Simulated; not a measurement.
**Ni2H: which magnetic state does the SCF reach?**

Aim: see which self-consistent states Ni2H reaches from different starts at one fixed geometry, and which of them is lowest. Ni₂H is taken in its deposited structure (space group P3m1), 3 atoms in the cell. Source: COD entry 1530159; the sample's temperature and pressure aren't taken into account.

Computed with an electronic-structure code (DFT LDA, PAW, plane waves, scalar-relativistic, unless a step's input says otherwise).

## 1. Starting point

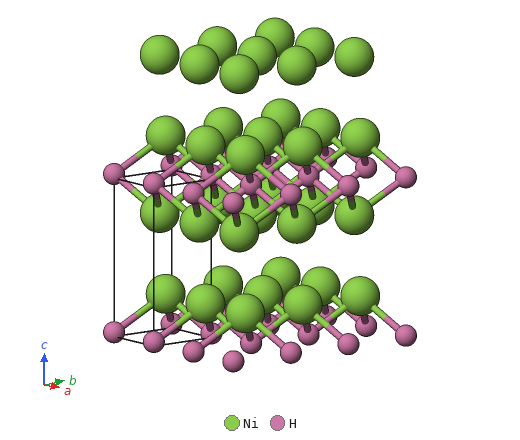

Start, viewed slightly off an axis; nickel green, hydrogen pink. 3×3×2 cells are drawn. Atoms on the faces are drawn again on the opposite ones.

As a file:

```cif
data_structure
_symmetry_space_group_name_H-M 'P 1'
_symmetry_Int_Tables_number 1
_cell_length_a 2.6600
_cell_length_b 2.6600
_cell_length_c 4.3300
_cell_angle_alpha 90.000
_cell_angle_beta 90.000
_cell_angle_gamma 120.000
_cell_volume 26.53
loop_
_atom_site_label
_atom_site_type_symbol
_atom_site_fract_x
_atom_site_fract_y
_atom_site_fract_z
_atom_site_occupancy
Ni1 Ni 0.66667 0.33333 0.80300 1
Ni2 Ni 0.33333 0.66667 0.25400 1
H1 H 0.00000 0.00000 0.02700 1
```

Labels such as H3 number the atoms in the order of the input file.

Planned first: parallel moments, plain SCF; opposed moments +-, plain SCF; no spin polarisation; spin on, no moments given (the program may seed its own), plain SCF. What is tried next depends on their ends.

“Plain SCF” means no search for lower states. 

Site moments are integrals over atomic spheres and don't add up to the total.

## 2. Parallel moments, plain SCF

input.yaml

```yaml
crystal:
  lattice:
    - [2.66000105, 0.0, 0.0]
    - [-1.33000053, 2.30362848, 0.0]
    - [0.0, 0.0, 4.33]
  atoms:
    - { symbol: Ni, position: [0.66666667, 0.33333333, 0.803], spin: 2.0 }
    - { symbol: Ni, position: [0.33333333, 0.66666667, 0.254], spin: 2.0 }
    - { symbol: H, position: [0.0, 0.0, 0.027] }
magnetization:
  spin_polarized: true
hamiltonian:
  xc: lda
  pseudopotentials: { kind: paw }
basis:
  ecutwfc: 420
kpoints:
  mp_grid: { grid: [12, 12, 6] }
scf:
  occupations: { method: gaussian, width: 0.1 }
  lower_state_search: "off"
output:
  forces: true
  stress: true
```

Standard output, cut to the lines that bear on the results:

```text
[...]
Pseudopotentials: kind: paw
Pseudopotential: Ni, paw, valence charge 18, recommended cutoff 420 eV (normal), Ni.paw
Pseudopotential: H, paw, valence charge 1, recommended cutoff 420 eV (normal), H.paw
Functional definition: SPW92
[...]
Crystal: 3 atoms, lattice volume = 26.533 Å³
Basis set: ecut = 420 eV, 537 PW (Γ)
Bands: 25, of which v1, the nominal top of the filled ones, is band 19 counted from 1 (18 counted from 0)
Symmetry: 6 space group operations
Space group: P3m1 (ITA 156), of the structure as read, at distance tolerance 3.0e-5 Å
Magnetic group: BNS 156.49 (UNI 1279), of the structure as read, at distance tolerance 3.0e-5 Å
k-points: 100 of 864 (time reversal used)
[...]
Starting moments: Σ|m| = 4 μB on 2 of 3 sites
[...]
SCF iter   1: F=—  HF=-11561.362078 eV  |F-HF|=—  |Δ(HF+E_count)|=         —  Δρ=1.58e-1 (↑1.17e-1 ↓1.58e-1)  dr2=7.12e-1  dr2_m=4.56e0  M=1.509 μB ∫|m|=1.732 μB  β_m=0.30  ethr=1.92e-3  ⟨swp⟩=1.0  Hψ=24755  notcnv=0
[...]
spin-set hold released at iteration 1 (the charge has settled, or the pull on large starting moments outlasts its swing): the magnetisation degrees of freedom join the quasi-Newton model from the next iteration; the mixer history was flushed
[...]
SCF iter  18: F=-11561.980986 eV  HF=-11561.980986 eV  |F-HF|=8.04e-10  |Δ(HF+E_count)|=   1.46e-9  Δρ=1.19e-6 (↑1.02e-6 ↓1.19e-6)  dr2=1.01e-9  dr2_m=1.37e-10  M=0.495 μB ∫|m|=0.549 μB  ethr=2.11e-11  ⟨swp⟩=1.9  Hψ=13635  notcnv=0
[...]
SCF converged after 18 iterations
Magnetization: 0.4954 μB (18.7477 up, 18.2523 down)
Absolute magnetization: 0.5493 μB (∫|ρ↑−ρ↓|, with the PAW one-centre terms)
Spin contamination: 0.0019 ħ² per cell (⟨S²⟩ above its minimum at these occupations)
Per-site moments (μB) at R_I (Å): [(0.2432815099560663, 0.7492617114225508), (0.25240283145055903, 0.7521366300928912), (-0.004753169703429177, 0.7492617114225508)]
Free energy (F): -11561.980986 eV
[...]
E sigma→0 (E₀):  -11561.968394 eV
Entropy (-TS):   -0.025184 eV (-8.395 meV/atom)
Fermi energy:    14.455406 eV
[...]
--- Forces (eV/Å), atoms counted from 1 ---
  atom   1  Ni     0.00000000    -0.00000000    -1.10667343
  atom   2  Ni     0.00000000     0.00000000     1.09965196
  atom   3  H      0.00000000    -0.00000000     0.00702960
[...]
--- Stress (GPa, compression-positive) ---
      -22.919272       0.000000      -0.000000
        0.000000     -22.919272      -0.000000
       -0.000000      -0.000000     -20.785485
  P = ⅓ Tr σ = -22.2080 GPa (-222.080 kbar)
```

It took 10 s on 2 threads of an Arm CPU, shared host; peak memory 0.38 GiB.

The state reached is ferromagnetic, site moments Ni1 0.24, Ni2 0.25 μB, total 0.50 μB per cell, no gap on the k-mesh.

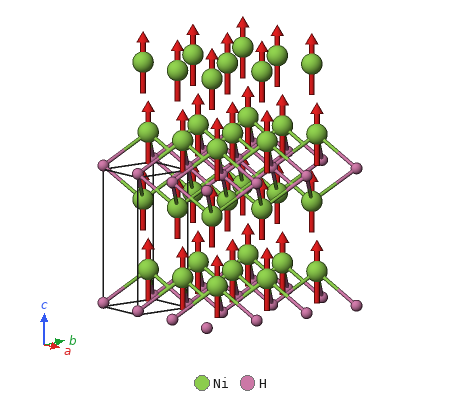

The moments of this state as arrows, longer for larger moments (red one way, blue the other). Without spin-orbit coupling their common direction is free.

## 3. Opposed moments +-, plain SCF

input.yaml, as its differences from that of step 2:

```diff
@@ -7,3 +7,3 @@
     - { symbol: Ni, position: [0.66666667, 0.33333333, 0.803], spin: 2.0 }
-    - { symbol: Ni, position: [0.33333333, 0.66666667, 0.254], spin: 2.0 }
+    - { symbol: Ni, position: [0.33333333, 0.66666667, 0.254], spin: -2.0 }
     - { symbol: H, position: [0.0, 0.0, 0.027] }
```

Standard output, cut to the lines that bear on the results:

```text
[... 21 lines as in an earlier run ...]
Starting moments: Σ|m| = 4 μB on 2 of 3 sites
Starting magnetic order: compensated ferrimagnet; no operation exchanges its spin sublattices
[... 2 lines as in an earlier run ...]
[...]
SCF iter   1: F=—  HF=-11561.358158 eV  |F-HF|=—  |Δ(HF+E_count)|=         —  Δρ=1.40e-1 (↑1.40e-1 ↓1.40e-1)  dr2=8.46e-1  dr2_m=4.54e0  M=-0.005 μB ∫|m|=1.722 μB  β_m=0.30  ethr=2.28e-3  ⟨swp⟩=1.5  Hψ=25091  notcnv=0
[...]
[... 1 line as in an earlier run ...]
[...]
SCF iter  26: F=-11561.974622 eV  HF=-11561.974622 eV  |F-HF|=2.00e-11  |Δ(HF+E_count)|=  9.09e-12  Δρ=2.28e-7 (↑2.08e-7 ↓2.28e-7)  dr2=2.12e-11  dr2_m=2.94e-12  M=-0.000 μB ∫|m|=0.000 μB  ethr=1.00e-12  ⟨swp⟩=1.0  Hψ=11418  notcnv=0
WARN: the starting moments were not kept: the SCF closed with an absolute magnetisation of 5.4e-6 μB, where they sum to 4 μB in size (2 sites). That is at most 0.1 of that sum. Measured as dr2_m measures the in/out step, that magnetisation stands 5.4e-11 eV from none, at or under the [...]
No search for a lower state was made along the close's negative reading: the deck asks for none (scf.lower_state_search: off) (following: asked_to_warn; scf.lower_state_search in the input reference).
SCF converged after 26 iterations
Magnetization: -0.0000 μB (18.5000 up, 18.5000 down)
Absolute magnetization: 0.0000 μB (∫|ρ↑−ρ↓|, with the PAW one-centre terms)
Spin contamination: 0.0000 ħ² per cell (⟨S²⟩ above its minimum at these occupations)
Per-site moments (μB) at R_I (Å): [(-4.073322327636848e-6, 0.7492617114225508), (6.559830068139299e-7, 0.7521366300928912), (3.3957488898374044e-8, 0.7492617114225508)]
Free energy (F): -11561.974622 eV
[...]
E sigma→0 (E₀):  -11561.961418 eV
Entropy (-TS):   -0.026407 eV (-8.802 meV/atom)
Fermi energy:    14.398176 eV
[...]
--- Forces (eV/Å), atoms counted from 1 ---
  atom   1  Ni    -0.00000000    -0.00000000    -1.11712626
  atom   2  Ni    -0.00000000     0.00000000     1.10891039
  atom   3  H      0.00000000    -0.00000000     0.00821467
[...]
--- Stress (GPa, compression-positive) ---
      -23.104423       0.000000      -0.000000
        0.000000     -23.104423      -0.000000
       -0.000000       0.000000     -20.959149
  P = ⅓ Tr σ = -22.3893 GPa (-223.893 kbar)
```

Caution: the run may have ended on a state that is not the lowest.

Run time: 15 s. Hardware: 2 threads of an Arm CPU, shared host; peak memory 0.39 GiB.

End: non-magnetic, no gap on the k-mesh. It lies 2.1 meV/atom above the lowest state so far (step 2). The program's check reads this end as a saddle point, not a minimum.

## 4. No spin polarisation

input.yaml, as its differences from that of step 3:

```diff
@@ -6,7 +6,5 @@
   atoms:
-    - { symbol: Ni, position: [0.66666667, 0.33333333, 0.803], spin: 2.0 }
-    - { symbol: Ni, position: [0.33333333, 0.66666667, 0.254], spin: -2.0 }
+    - { symbol: Ni, position: [0.66666667, 0.33333333, 0.803] }
+    - { symbol: Ni, position: [0.33333333, 0.66666667, 0.254] }
     - { symbol: H, position: [0.0, 0.0, 0.027] }
-magnetization:
-  spin_polarized: true
 hamiltonian:
```

Standard output, cut to the lines that bear on the results:

```text
[... 9 lines as in an earlier run ...]
Bands: 23, of which v1, the nominal top of the filled ones, is band 19 counted from 1 (18 counted from 0)
[... 9 lines as in an earlier run ...]
[...]
[... 2 lines as in an earlier run ...]
SCF iter   1: F=—  HF=-11561.987470 eV  |F-HF|=—  |Δ(HF+E_count)|=         —  Δρ=2.18e-2  dr2=5.49e-2  ethr=1.77e-3  ⟨swp⟩=4.6  Hψ=8362  notcnv=0
[...]
SCF iter   6: F=-11561.974622 eV  HF=-11561.974622 eV  |F-HF|=3.34e-8  |Δ(HF+E_count)|=   1.05e-7  Δρ=2.12e-5  dr2=3.69e-8  ethr=2.70e-10  ⟨swp⟩=5.0  Hψ=9596  notcnv=0
[...]
SCF converged after 6 iterations
Free energy (F): -11561.974622 eV
[...]
E sigma→0 (E₀):  -11561.961419 eV
Entropy (-TS):   -0.026406 eV (-8.802 meV/atom)
Fermi energy:    14.398128 eV
[... 26 lines left out: energy terms, forces, stress ...]
```

It took 2.3 s on 2 threads of an Arm CPU, shared host; peak memory 0.34 GiB.

The run ends in the same state as step 3 (non-magnetic); it took 6 iterations.

## 5. Spin on, no moments given (the program may seed its own), plain SCF

input.yaml, as its differences from that of step 4:

```diff
@@ -22 +22,3 @@
   stress: true
+magnetization:
+  spin_polarized: true
```

Standard output, cut to the lines that bear on the results:

```text
band count auto-derived: 25 (N_el = 37.0; filled up to band 19; 23 by the electrons, moments and atoms)
[... 19 lines as in an earlier run ...]
[...]
[... 2 lines as in an earlier run ...]
[...]
SCF iter   1: F=—  HF=-11560.636547 eV  |F-HF|=—  |Δ(HF+E_count)|=         —  Δρ=1.46e-1 (↑1.46e-1 ↓1.40e-1)  dr2=3.03e-1  dr2_m=4.94e0  M=2.361 μB ∫|m|=2.361 μB  ethr=2.13e-3  ⟨swp⟩=1.5  Hψ=12533  notcnv=0
[...]
SCF iter  19: F=-11561.980986 eV  HF=-11561.980986 eV  |F-HF|=7.29e-10  |Δ(HF+E_count)|=  8.42e-10  Δρ=1.69e-6 (↑5.53e-7 ↓1.69e-6)  dr2=7.65e-10  dr2_m=1.52e-10  M=0.495 μB ∫|m|=0.549 μB  ethr=5.14e-11  ⟨swp⟩=2.0  Hψ=12543  notcnv=0
[...]
SCF converged after 19 iterations
Magnetization: 0.4954 μB (18.7477 up, 18.2523 down)
Absolute magnetization: 0.5493 μB (∫|ρ↑−ρ↓|, with the PAW one-centre terms)
Spin contamination: 0.0019 ħ² per cell (⟨S²⟩ above its minimum at these occupations)
Per-site moments (μB) at R_I (Å): [(0.24327011214146596, 0.7492617114225508), (0.2524047681553297, 0.7521366300928912), (-0.004752811509793589, 0.7492617114225508)]
Free energy (F): -11561.980986 eV
[...]
E sigma→0 (E₀):  -11561.968394 eV
Entropy (-TS):   -0.025184 eV (-8.395 meV/atom)
Fermi energy:    14.455393 eV
[... 26 lines left out: energy terms, forces, stress ...]
```

Wall time 11 s (2 threads of an Arm CPU, shared host); peak memory 0.38 GiB.

The run ends in the same state as step 2 (ferromagnetic); it took 19 iterations.

## 6. Parallel moments scaled by 0.2, plain SCF

input.yaml

```yaml
crystal:
  lattice:
    - [2.66000105, 0.0, 0.0]
    - [-1.33000053, 2.30362848, 0.0]
    - [0.0, 0.0, 4.33]
  atoms:
    - { symbol: Ni, position: [0.66666667, 0.33333333, 0.803], spin: 0.4 }
    - { symbol: Ni, position: [0.33333333, 0.66666667, 0.254], spin: 0.4 }
    - { symbol: H, position: [0.0, 0.0, 0.027] }
magnetization:
  spin_polarized: true
hamiltonian:
  xc: lda
  pseudopotentials: { kind: paw }
basis:
  ecutwfc: 420
kpoints:
  mp_grid: { grid: [12, 12, 6] }
scf:
  occupations: { method: gaussian, width: 0.1 }
  lower_state_search: "off"
output:
  forces: true
  stress: true
```

Standard output, cut to the lines that bear on the results:

```text
[... 21 lines as in an earlier run ...]
Starting moments: Σ|m| = 0.8 μB on 2 of 3 sites
[... 2 lines as in an earlier run ...]
SCF iter   1: F=—  HF=-11562.177978 eV  |F-HF|=—  |Δ(HF+E_count)|=         —  Δρ=4.54e-2 (↑2.61e-2 ↓4.54e-2)  dr2=1.18e0  dr2_m=3.46e-2  M=0.503 μB ∫|m|=0.546 μB  β_m=0.30  ethr=3.10e-3  ⟨swp⟩=4.3  Hψ=16536  notcnv=0
[...]
spin-set hold released at iteration 6 (site moments contracting): the magnetisation degrees of freedom join the quasi-Newton model from the next iteration; the mixer history was flushed
[...]
SCF iter  22: F=-11561.980986 eV  HF=-11561.980986 eV  |F-HF|=1.95e-9  |Δ(HF+E_count)|=  4.80e-10  Δρ=2.23e-6 (↑9.84e-7 ↓2.23e-6)  dr2=2.09e-9  dr2_m=1.54e-10  M=0.495 μB ∫|m|=0.549 μB  ethr=3.69e-11  ⟨swp⟩=1.3  Hψ=10041  notcnv=0
[...]
SCF converged after 22 iterations
Magnetization: 0.4954 μB (18.7477 up, 18.2523 down)
Absolute magnetization: 0.5493 μB (∫|ρ↑−ρ↓|, with the PAW one-centre terms)
Spin contamination: 0.0019 ħ² per cell (⟨S²⟩ above its minimum at these occupations)
Per-site moments (μB) at R_I (Å): [(0.24327691278364427, 0.7492617114225508), (0.2523937184478784, 0.7521366300928912), (-0.004752753986293019, 0.7492617114225508)]
Free energy (F): -11561.980986 eV
[...]
E sigma→0 (E₀):  -11561.968394 eV
Entropy (-TS):   -0.025184 eV (-8.395 meV/atom)
Fermi energy:    14.455402 eV
[... 26 lines left out: energy terms, forces, stress ...]
```

It took 11 s on 2 threads of an Arm CPU, shared host; peak memory 0.37 GiB.

The run ends in the same state as step 2 (ferromagnetic); it took 22 iterations.

(Continued in part 2 of 2.)
